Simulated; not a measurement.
**BH3 (singlet): PBE, revPBE, r2SCAN, PBE0 over a scan of the scale of all distances, cc-pVDZ**

Aim: run BH3 (singlet) with these functionals over a scan of the scale of all distances, and hold them against the top wave-function level at the same points.

Program: an electronic-structure code, Gaussian basis. Level of theory: cc-pVDZ, all electrons in the functionals. These are calculated values, not measurements.

Plan: PBE, revPBE, r2SCAN, PBE0, at 0.889; 1.000; 1.122; 1.283; 1.493; 1.750; 2.034; 2.393.

14 further runs of the same task are left out: 4 for a known fault of the program, 8 that didn't finish, 2 set aside as unsound or not needed.

**1. The geometry**

The geometry derives from a PBE0/def2-TZVP stationary point (not a proven minimum). All distances are scaled together.

4 atoms, charge 0, spin multiplicity 1.

Atoms are counted from 1 here; the program's logs count them from 0.

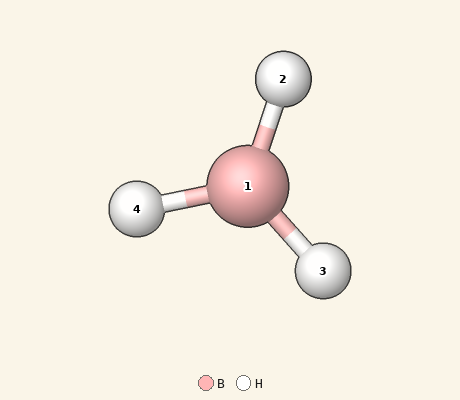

The geometry (boron pink, hydrogen white); atoms are numbered from 1 in the order of the file.

No dispersion term is added.

The geometry shown and the zero of energy belong to the point 1.000. The yardstick, FCI, and other wave-function levels (R restricted, U unrestricted, valence and pair active spaces) come from earlier runs.

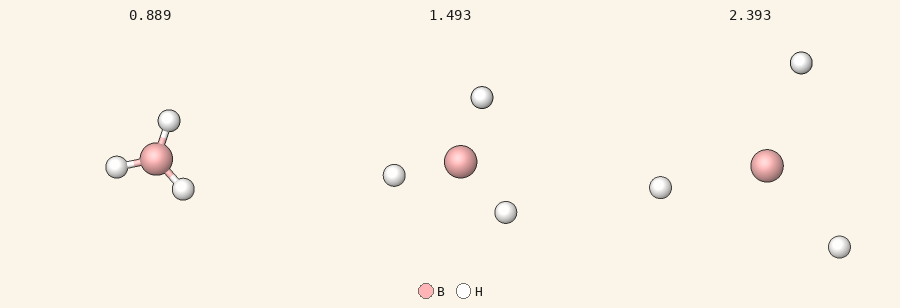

Three points of the scan; sticks are drawn by distance.

**2. PBE, 0.889**

The input, in.yaml:

```yaml
crystal:
  periodic: [false, false, false]
  atoms:
    - {symbol: B, position_ang: [0.000000, 0.000000, 0.000000]}
    - {symbol: H, position_ang: [1.060912, 0.012940, -0.000229]}
    - {symbol: H, position_ang: [-0.541663, 0.912303, -0.002522]}
    - {symbol: H, position_ang: [-0.519249, -0.925243, 0.002751]}
basis:
  gaussian: {orbitals: cc-pVDZ}
hamiltonian: {xc: {name: PBE}}
output: {orbitals: {seedname: orbitals}}
```

Run with:

```console
$ dft run in.yaml --threads 1 --pin off --events-out ev --progress --plain --max-ram 2393MiB
```

The program printed:

```text
Functional definition: PBE
  name "PBE"
  cite "Perdew, Burke & Ernzerhof, Phys. Rev. Lett. 77, 3865 (1996) doi:10.1103/PhysRevLett.77.3865"
  parent pbe
  parameter kappa = 0.804
  parameter beta = 0.06672455060314922
  exchange = pbe_x(kappa = kappa, mu = beta*pi^2/3)
  correlation = pbe_c(beta = beta)
328 factors; their error is unknown
mean field evaluation 1: about -719.6280 eV, gradient 1.8e1 eV
mean field evaluation 2: about -720.3963 eV, gradient 1.4e1 eV
mean field evaluation 4: about -721.1639 eV, gradient 3.1e-2 eV
mean field evaluation 8: about -721.1499 eV, gradient 9.2e-5 eV
mean field -721.14994065 eV, -26.5017715061 hartree, gradient 3.5e-5 eV, S^2 0.000000; 0 other end points of the search recorded, 0 dependent functions left out
reference -721.14996553 eV, -26.5017724201 hartree; 4, 4 occupied and 25, 25 virtual orbitals, 328 factors
Total energy: -721.14996553 eV, -26.5017724201 hartree
```

Run time: 0.21 s. Hardware: 1 thread of Arm Neoverse V2, shared host.

**3. PBE, 1.000**

The input, in.yaml:

```yaml
crystal:
  periodic: [false, false, false]
  atoms:
    - {symbol: B, position_ang: [0.000000, 0.000000, 0.000000]}
    - {symbol: H, position_ang: [1.193377, 0.014556, -0.000258]}
    - {symbol: H, position_ang: [-0.609294, 1.026213, -0.002837]}
    - {symbol: H, position_ang: [-0.584082, -1.040768, 0.003095]}
basis:
  gaussian: {orbitals: cc-pVDZ}
hamiltonian: {xc: {name: PBE}}
output: {orbitals: {seedname: orbitals}}
```

The command is unchanged.

The program printed (excerpt; [...] marks lines left out):

```text
Functional definition: PBE
  name "PBE"
  cite "Perdew, Burke & Ernzerhof, Phys. Rev. Lett. 77, 3865 (1996) doi:10.1103/PhysRevLett.77.3865"
  parent pbe
[...]
328 factors; their error is unknown
[...]
mean field -722.17613969 eV, -26.5394836249 hartree, gradient 7.3e-5 eV, S^2 0.000000; 0 other end points of the search recorded, 0 dependent functions left out
reference -722.17616483 eV, -26.5394845491 hartree; 4, 4 occupied and 25, 25 virtual orbitals, 328 factors
Total energy: -722.17616483 eV, -26.5394845491 hartree
```

Run time: 0.21 s. Hardware: 1 thread of Arm Neoverse V2, shared host.

**4. PBE, 1.122**

The input, in.yaml:

```yaml
crystal:
  periodic: [false, false, false]
  atoms:
    - {symbol: B, position_ang: [0.000000, 0.000000, 0.000000]}
    - {symbol: H, position_ang: [1.338969, 0.016331, -0.000289]}
    - {symbol: H, position_ang: [-0.683628, 1.151411, -0.003183]}
    - {symbol: H, position_ang: [-0.655340, -1.167742, 0.003473]}
basis:
  gaussian: {orbitals: cc-pVDZ}
hamiltonian: {xc: {name: PBE}}
output: {orbitals: {seedname: orbitals}}
```

Launched as before.

The program printed (excerpt; [...] marks lines left out):

```text
Functional definition: PBE
  name "PBE"
  cite "Perdew, Burke & Ernzerhof, Phys. Rev. Lett. 77, 3865 (1996) doi:10.1103/PhysRevLett.77.3865"
  parent pbe
[...]
328 factors; their error is unknown
[...]
mean field -721.74504354 eV, -26.5236411337 hartree, gradient 1.9e-6 eV, S^2 0.000000; 0 other end points of the search recorded, 0 dependent functions left out
reference -721.74506917 eV, -26.5236420756 hartree; 4, 4 occupied and 25, 25 virtual orbitals, 328 factors
Total energy: -721.74506917 eV, -26.5236420756 hartree
```

It took 0.21 s on 1 thread of Arm Neoverse V2, shared host.

From 1.000: +9.9 kcal/mol.

**5. PBE, 1.283**

The input, in.yaml:

```yaml
crystal:
  periodic: [false, false, false]
  atoms:
    - {symbol: B, position_ang: [0.000000, 0.000000, 0.000000]}
    - {symbol: H, position_ang: [1.531102, 0.018675, -0.000331]}
    - {symbol: H, position_ang: [-0.781725, 1.316631, -0.003640]}
    - {symbol: H, position_ang: [-0.749378, -1.335306, 0.003971]}
basis:
  gaussian: {orbitals: cc-pVDZ}
hamiltonian: {xc: {name: PBE}}
output: {orbitals: {seedname: orbitals}}
```

Launched as before.

The program printed (excerpt; [...] marks lines left out):

```text
Functional definition: PBE
  name "PBE"
  cite "Perdew, Burke & Ernzerhof, Phys. Rev. Lett. 77, 3865 (1996) doi:10.1103/PhysRevLett.77.3865"
  parent pbe
[...]
328 factors; their error is unknown
[...]
mean field -720.02681478 eV, -26.4604973914 hartree, gradient 1.1e-5 eV, S^2 0.000000; 0 other end points of the search recorded, 0 dependent functions left out
reference -720.02684124 eV, -26.4604983639 hartree; 4, 4 occupied and 25, 25 virtual orbitals, 328 factors
Total energy: -720.02684124 eV, -26.4604983639 hartree
```

Wall time 0.21 s (1 thread of Arm Neoverse V2, shared host).

From 1.000: +49.6 kcal/mol.

**6. PBE, 1.493**

The input, in.yaml:

```yaml
crystal:
  periodic: [false, false, false]
  atoms:
    - {symbol: B, position_ang: [0.000000, 0.000000, 0.000000]}
    - {symbol: H, position_ang: [1.781712, 0.021731, -0.000385]}
    - {symbol: H, position_ang: [-0.909677, 1.532135, -0.004236]}
    - {symbol: H, position_ang: [-0.872035, -1.553867, 0.004621]}
basis:
  gaussian: {orbitals: cc-pVDZ}
hamiltonian: {xc: {name: PBE}}
output: {orbitals: {seedname: orbitals}}
```

Same command.

The program printed (excerpt; [...] marks lines left out):

```text
Functional definition: PBE
  name "PBE"
  cite "Perdew, Burke & Ernzerhof, Phys. Rev. Lett. 77, 3865 (1996) doi:10.1103/PhysRevLett.77.3865"
  parent pbe
[...]
328 factors; their error is unknown
[...]
mean field -717.23570798 eV, -26.3579261086 hartree, gradient 1.0e-5 eV, S^2 0.000000; 0 other end points of the search recorded, 0 dependent functions left out
reference -717.23573619 eV, -26.3579271451 hartree; 4, 4 occupied and 25, 25 virtual orbitals, 328 factors
Total energy: -717.23573619 eV, -26.3579271451 hartree
```

Run time: 0.21 s. Hardware: 1 thread of Arm Neoverse V2, shared host.

From 1.000: +113.9 kcal/mol.

**7. PBE, 1.750**

The input, in.yaml:

```yaml
crystal:
  periodic: [false, false, false]
  atoms:
    - {symbol: B, position_ang: [0.000000, 0.000000, 0.000000]}
    - {symbol: H, position_ang: [2.088409, 0.025472, -0.000451]}
    - {symbol: H, position_ang: [-1.066265, 1.795872, -0.004965]}
    - {symbol: H, position_ang: [-1.022144, -1.821344, 0.005416]}
basis:
  gaussian: {orbitals: cc-pVDZ}
magnetization: {spin_polarized: true, initial_magnetization: 0}
hamiltonian: {xc: {name: PBE}}
output: {orbitals: {seedname: orbitals}}
```

Launched as before.

The program printed (excerpt; [...] marks lines left out):

```text
Functional definition: PBE
  name "PBE"
  cite "Perdew, Burke & Ernzerhof, Phys. Rev. Lett. 77, 3865 (1996) doi:10.1103/PhysRevLett.77.3865"
  parent pbe
[...]
328 factors; their error is unknown
[...]
mean field -714.14275968 eV, -26.2442623548 hartree, gradient 9.1e-6 eV, S^2 0.000000; 2 other end points of the search recorded, 0 dependent functions left out
reference -714.14279094 eV, -26.2442635037 hartree; 4, 4 occupied and 25, 25 virtual orbitals, 328 factors
Total energy: -714.14279094 eV, -26.2442635037 hartree
```

Run time: 0.54 s. Hardware: 1 thread of Arm Neoverse V2, shared host.

From the report: ⟨S²⟩ of the determinant 0.000 (pure singlet: 0.00).

From 1.000: +185.3 kcal/mol.

**8. PBE, 2.034**

The input, in.yaml:

```yaml
crystal:
  periodic: [false, false, false]
  atoms:
    - {symbol: B, position_ang: [0.000000, 0.000000, 0.000000]}
    - {symbol: H, position_ang: [2.427328, 0.029606, -0.000525]}
    - {symbol: H, position_ang: [-1.239305, 2.087316, -0.005770]}
    - {symbol: H, position_ang: [-1.188024, -2.116922, 0.006295]}
basis:
  gaussian: {orbitals: cc-pVDZ}
magnetization: {spin_polarized: true, initial_magnetization: 0}
hamiltonian: {xc: {name: PBE}}
output: {orbitals: {seedname: orbitals}}
```

The command is unchanged.

The program printed (excerpt; [...] marks lines left out):

```text
Functional definition: PBE
  name "PBE"
  cite "Perdew, Burke & Ernzerhof, Phys. Rev. Lett. 77, 3865 (1996) doi:10.1103/PhysRevLett.77.3865"
  parent pbe
[...]
328 factors; their error is unknown
[...]
mean field -711.89395884 eV, -26.1616204484 hartree, gradient 1.3e-5 eV, S^2 0.877460; 17 other end points of the search recorded, 0 dependent functions left out
reference -711.89399661 eV, -26.1616218364 hartree; 4, 4 occupied and 25, 25 virtual orbitals, 328 factors
Total energy: -711.89399661 eV, -26.1616218364 hartree
```

Run time: 3.1 s. Hardware: 1 thread of Arm Neoverse V2, shared host.

From the report: ⟨S²⟩ of the determinant 0.877 (pure singlet: 0.00). The determinant is far from a pure spin state, so its energy mixes those of several spin states (harmless only where they are near-degenerate, as at dissociation).

From 1.000: +237.1 kcal/mol.

**9. PBE, 2.393**

The input, in.yaml:

```yaml
crystal:
  periodic: [false, false, false]
  atoms:
    - {symbol: B, position_ang: [0.000000, 0.000000, 0.000000]}
    - {symbol: H, position_ang: [2.855751, 0.034831, -0.000617]}
    - {symbol: H, position_ang: [-1.458042, 2.455727, -0.006789]}
    - {symbol: H, position_ang: [-1.397709, -2.490558, 0.007406]}
basis:
  gaussian: {orbitals: cc-pVDZ}
magnetization: {spin_polarized: true, initial_magnetization: 0}
hamiltonian: {xc: {name: PBE}}
output: {orbitals: {seedname: orbitals}}
```

The command is unchanged.

The program printed (excerpt; [...] marks lines left out):

```text
Functional definition: PBE
  name "PBE"
  cite "Perdew, Burke & Ernzerhof, Phys. Rev. Lett. 77, 3865 (1996) doi:10.1103/PhysRevLett.77.3865"
  parent pbe
[...]
328 factors; their error is unknown
[...]
mean field -710.82840851 eV, -26.1224621958 hartree, gradient 6.0e-6 eV, S^2 1.556683; 16 other end points of the search recorded, 0 dependent functions left out
reference -710.82845408 eV, -26.1224638706 hartree; 4, 4 occupied and 25, 25 virtual orbitals, 328 factors
Total energy: -710.82845408 eV, -26.1224638706 hartree
```

Wall time 2.6 s (1 thread of Arm Neoverse V2, shared host).

From the report: ⟨S²⟩ of the determinant 1.557 (pure singlet: 0.00). The determinant is far from a pure spin state, so its energy mixes those of several spin states (harmless only where they are near-degenerate, as at dissociation).

From 1.000: +261.7 kcal/mol.

**10. revPBE, 0.889**

The input, in.yaml:

```yaml
crystal:
  periodic: [false, false, false]
  atoms:
    - {symbol: B, position_ang: [0.000000, 0.000000, 0.000000]}
    - {symbol: H, position_ang: [1.060912, 0.012940, -0.000229]}
    - {symbol: H, position_ang: [-0.541663, 0.912303, -0.002522]}
    - {symbol: H, position_ang: [-0.519249, -0.925243, 0.002751]}
basis:
  gaussian: {orbitals: cc-pVDZ}
hamiltonian: {xc: {name: revPBE}}
```

Launched as before.

The program printed (excerpt; [...] marks lines left out):

```text
Functional definition: revPBE
  name "revPBE"
  cite "Zhang & Yang, Phys. Rev. Lett. 80, 890 (1998) doi:10.1103/PhysRevLett.80.890"
  cite "Perdew, Burke & Ernzerhof, Phys. Rev. Lett. 77, 3865 (1996) doi:10.1103/PhysRevLett.77.3865"
[...]
328 factors; their error is unknown
[...]
mean field -722.50912444 eV, -26.5517205889 hartree, gradient 1.4e-5 eV, S^2 0.000000; 0 other end points of the search recorded, 0 dependent functions left out
reference -722.50915526 eV, -26.5517217213 hartree; 4, 4 occupied and 25, 25 virtual orbitals, 328 factors
Total energy: -722.50915526 eV, -26.5517217213 hartree
```

Run time: 0.18 s. Hardware: 1 thread of Arm Neoverse V2, shared host.

**11. revPBE, 1.000**

The input, in.yaml:

```yaml
crystal:
  periodic: [false, false, false]
  atoms:
    - {symbol: B, position_ang: [0.000000, 0.000000, 0.000000]}
    - {symbol: H, position_ang: [1.193377, 0.014556, -0.000258]}
    - {symbol: H, position_ang: [-0.609294, 1.026213, -0.002837]}
    - {symbol: H, position_ang: [-0.584082, -1.040768, 0.003095]}
basis:
  gaussian: {orbitals: cc-pVDZ}
hamiltonian: {xc: {name: revPBE}}
```

Launched as before.

The program printed (excerpt; [...] marks lines left out):

```text
Functional definition: revPBE
  name "revPBE"
  cite "Zhang & Yang, Phys. Rev. Lett. 80, 890 (1998) doi:10.1103/PhysRevLett.80.890"
  cite "Perdew, Burke & Ernzerhof, Phys. Rev. Lett. 77, 3865 (1996) doi:10.1103/PhysRevLett.77.3865"
[...]
328 factors; their error is unknown
[...]
mean field -723.54893148 eV, -26.5899327927 hartree, gradient 5.9e-6 eV, S^2 0.000000; 0 other end points of the search recorded, 0 dependent functions left out
reference -723.54896263 eV, -26.5899339377 hartree; 4, 4 occupied and 25, 25 virtual orbitals, 328 factors
Total energy: -723.54896263 eV, -26.5899339377 hartree
```

It took 0.18 s on 1 thread of Arm Neoverse V2, shared host.

**12. revPBE, 1.122**

The input, in.yaml:

```yaml
crystal:
  periodic: [false, false, false]
  atoms:
    - {symbol: B, position_ang: [0.000000, 0.000000, 0.000000]}
    - {symbol: H, position_ang: [1.338969, 0.016331, -0.000289]}
    - {symbol: H, position_ang: [-0.683628, 1.151411, -0.003183]}
    - {symbol: H, position_ang: [-0.655340, -1.167742, 0.003473]}
basis:
  gaussian: {orbitals: cc-pVDZ}
hamiltonian: {xc: {name: revPBE}}
```

Launched as before.

The program printed (excerpt; [...] marks lines left out):

```text
Functional definition: revPBE
  name "revPBE"
  cite "Zhang & Yang, Phys. Rev. Lett. 80, 890 (1998) doi:10.1103/PhysRevLett.80.890"
  cite "Perdew, Burke & Ernzerhof, Phys. Rev. Lett. 77, 3865 (1996) doi:10.1103/PhysRevLett.77.3865"
[...]
328 factors; their error is unknown
[...]
mean field -723.12772944 eV, -26.5744539032 hartree, gradient 6.3e-6 eV, S^2 0.000000; 0 other end points of the search recorded, 0 dependent functions left out
reference -723.12776122 eV, -26.5744550714 hartree; 4, 4 occupied and 25, 25 virtual orbitals, 328 factors
Total energy: -723.12776122 eV, -26.5744550714 hartree
```

It took 0.21 s on 1 thread of Arm Neoverse V2, shared host.

From 1.000: +9.7 kcal/mol.

**13. revPBE, 1.283**

The input, in.yaml:

```yaml
crystal:
  periodic: [false, false, false]
  atoms:
    - {symbol: B, position_ang: [0.000000, 0.000000, 0.000000]}
    - {symbol: H, position_ang: [1.531102, 0.018675, -0.000331]}
    - {symbol: H, position_ang: [-0.781725, 1.316631, -0.003640]}
    - {symbol: H, position_ang: [-0.749378, -1.335306, 0.003971]}
basis:
  gaussian: {orbitals: cc-pVDZ}
hamiltonian: {xc: {name: revPBE}}
```

Same command.

The program printed (excerpt; [...] marks lines left out):

```text
Functional definition: revPBE
  name "revPBE"
  cite "Zhang & Yang, Phys. Rev. Lett. 80, 890 (1998) doi:10.1103/PhysRevLett.80.890"
  cite "Perdew, Burke & Ernzerhof, Phys. Rev. Lett. 77, 3865 (1996) doi:10.1103/PhysRevLett.77.3865"
[...]
328 factors; their error is unknown
[...]
mean field -721.41920690 eV, -26.5116668580 hartree, gradient 1.2e-5 eV, S^2 0.000000; 0 other end points of the search recorded, 0 dependent functions left out
reference -721.41923974 eV, -26.5116680649 hartree; 4, 4 occupied and 25, 25 virtual orbitals, 328 factors
Total energy: -721.41923974 eV, -26.5116680649 hartree
```

It took 0.21 s on 1 thread of Arm Neoverse V2, shared host.

From 1.000: +49.1 kcal/mol.

**14. revPBE, 1.493**

The input, in.yaml:

```yaml
crystal:
  periodic: [false, false, false]
  atoms:
    - {symbol: B, position_ang: [0.000000, 0.000000, 0.000000]}
    - {symbol: H, position_ang: [1.781712, 0.021731, -0.000385]}
    - {symbol: H, position_ang: [-0.909677, 1.532135, -0.004236]}
    - {symbol: H, position_ang: [-0.872035, -1.553867, 0.004621]}
basis:
  gaussian: {orbitals: cc-pVDZ}
hamiltonian: {xc: {name: revPBE}}
```

The command is unchanged.

The program printed (excerpt; [...] marks lines left out):

```text
Functional definition: revPBE
  name "revPBE"
  cite "Zhang & Yang, Phys. Rev. Lett. 80, 890 (1998) doi:10.1103/PhysRevLett.80.890"
  cite "Perdew, Burke & Ernzerhof, Phys. Rev. Lett. 77, 3865 (1996) doi:10.1103/PhysRevLett.77.3865"
[...]
328 factors; their error is unknown
[...]
mean field -718.64062244 eV, -26.4095557627 hartree, gradient 8.5e-6 eV, S^2 0.000000; 0 other end points of the search recorded, 0 dependent functions left out
reference -718.64065743 eV, -26.4095570483 hartree; 4, 4 occupied and 25, 25 virtual orbitals, 328 factors
Total energy: -718.64065743 eV, -26.4095570483 hartree
```

Wall time 0.21 s (1 thread of Arm Neoverse V2, shared host).

From 1.000: +113.2 kcal/mol.

**15. revPBE, 1.750**

The input, in.yaml:

```yaml
crystal:
  periodic: [false, false, false]
  atoms:
    - {symbol: B, position_ang: [0.000000, 0.000000, 0.000000]}
    - {symbol: H, position_ang: [2.088409, 0.025472, -0.000451]}
    - {symbol: H, position_ang: [-1.066265, 1.795872, -0.004965]}
    - {symbol: H, position_ang: [-1.022144, -1.821344, 0.005416]}
basis:
  gaussian: {orbitals: cc-pVDZ}
magnetization: {spin_polarized: true, initial_magnetization: 0}
hamiltonian: {xc: {name: revPBE}}
```

Launched as before.

The program printed (excerpt; [...] marks lines left out):

```text
Functional definition: revPBE
  name "revPBE"
  cite "Zhang & Yang, Phys. Rev. Lett. 80, 890 (1998) doi:10.1103/PhysRevLett.80.890"
  cite "Perdew, Burke & Ernzerhof, Phys. Rev. Lett. 77, 3865 (1996) doi:10.1103/PhysRevLett.77.3865"
[...]
328 factors; their error is unknown
[...]
mean field -715.56995942 eV, -26.2967109779 hartree, gradient 8.8e-6 eV, S^2 0.000000; 2 other end points of the search recorded, 0 dependent functions left out
reference -715.56999815 eV, -26.2967124013 hartree; 4, 4 occupied and 25, 25 virtual orbitals, 328 factors
Total energy: -715.56999815 eV, -26.2967124013 hartree
```

Wall time 0.45 s (1 thread of Arm Neoverse V2, shared host).

From the report: ⟨S²⟩ of the determinant 0.000 (pure singlet: 0.00).

From 1.000: +184.0 kcal/mol.

**16. revPBE, 2.034**

The input, in.yaml:

```yaml
crystal:
  periodic: [false, false, false]
  atoms:
    - {symbol: B, position_ang: [0.000000, 0.000000, 0.000000]}
    - {symbol: H, position_ang: [2.427328, 0.029606, -0.000525]}
    - {symbol: H, position_ang: [-1.239305, 2.087316, -0.005770]}
    - {symbol: H, position_ang: [-1.188024, -2.116922, 0.006295]}
basis:
  gaussian: {orbitals: cc-pVDZ}
magnetization: {spin_polarized: true, initial_magnetization: 0}
hamiltonian: {xc: {name: revPBE}}
```

Launched as before.

The program printed (excerpt; [...] marks lines left out):

```text
Functional definition: revPBE
  name "revPBE"
  cite "Zhang & Yang, Phys. Rev. Lett. 80, 890 (1998) doi:10.1103/PhysRevLett.80.890"
  cite "Perdew, Burke & Ernzerhof, Phys. Rev. Lett. 77, 3865 (1996) doi:10.1103/PhysRevLett.77.3865"
[...]
328 factors; their error is unknown
[...]
mean field -713.35618903 eV, -26.2153564167 hartree, gradient 3.1e-6 eV, S^2 0.875211; 17 other end points of the search recorded, 0 dependent functions left out
reference -713.35623587 eV, -26.2153581381 hartree; 4, 4 occupied and 25, 25 virtual orbitals, 328 factors
Total energy: -713.35623587 eV, -26.2153581381 hartree
```

It took 3.2 s on 1 thread of Arm Neoverse V2, shared host.

From the report: ⟨S²⟩ of the determinant 0.875 (pure singlet: 0.00). The determinant is far from a pure spin state, so its energy mixes those of several spin states (harmless only where they are near-degenerate, as at dissociation).

From 1.000: +235.0 kcal/mol.

**17. revPBE, 2.393**

The input, in.yaml:

```yaml
crystal:
  periodic: [false, false, false]
  atoms:
    - {symbol: B, position_ang: [0.000000, 0.000000, 0.000000]}
    - {symbol: H, position_ang: [2.855751, 0.034831, -0.000617]}
    - {symbol: H, position_ang: [-1.458042, 2.455727, -0.006789]}
    - {symbol: H, position_ang: [-1.397709, -2.490558, 0.007406]}
basis:
  gaussian: {orbitals: cc-pVDZ}
magnetization: {spin_polarized: true, initial_magnetization: 0}
hamiltonian: {xc: {name: revPBE}}
```

Same command.

The program printed (excerpt; [...] marks lines left out):

```text
Functional definition: revPBE
  name "revPBE"
  cite "Zhang & Yang, Phys. Rev. Lett. 80, 890 (1998) doi:10.1103/PhysRevLett.80.890"
  cite "Perdew, Burke & Ernzerhof, Phys. Rev. Lett. 77, 3865 (1996) doi:10.1103/PhysRevLett.77.3865"
[...]
328 factors; their error is unknown
[...]
mean field -712.32414098 eV, -26.1774293504 hartree, gradient 1.5e-5 eV, S^2 1.550061; 19 other end points of the search recorded, 0 dependent functions left out
reference -712.32419735 eV, -26.1774314220 hartree; 4, 4 occupied and 25, 25 virtual orbitals, 328 factors
Total energy: -712.32419735 eV, -26.1774314220 hartree
```

Wall time 2.7 s (1 thread of Arm Neoverse V2, shared host).

From the report: ⟨S²⟩ of the determinant 1.550 (pure singlet: 0.00). The determinant is far from a pure spin state, so its energy mixes those of several spin states (harmless only where they are near-degenerate, as at dissociation).

From 1.000: +258.8 kcal/mol.

(Part 1 of 3 ends here.)
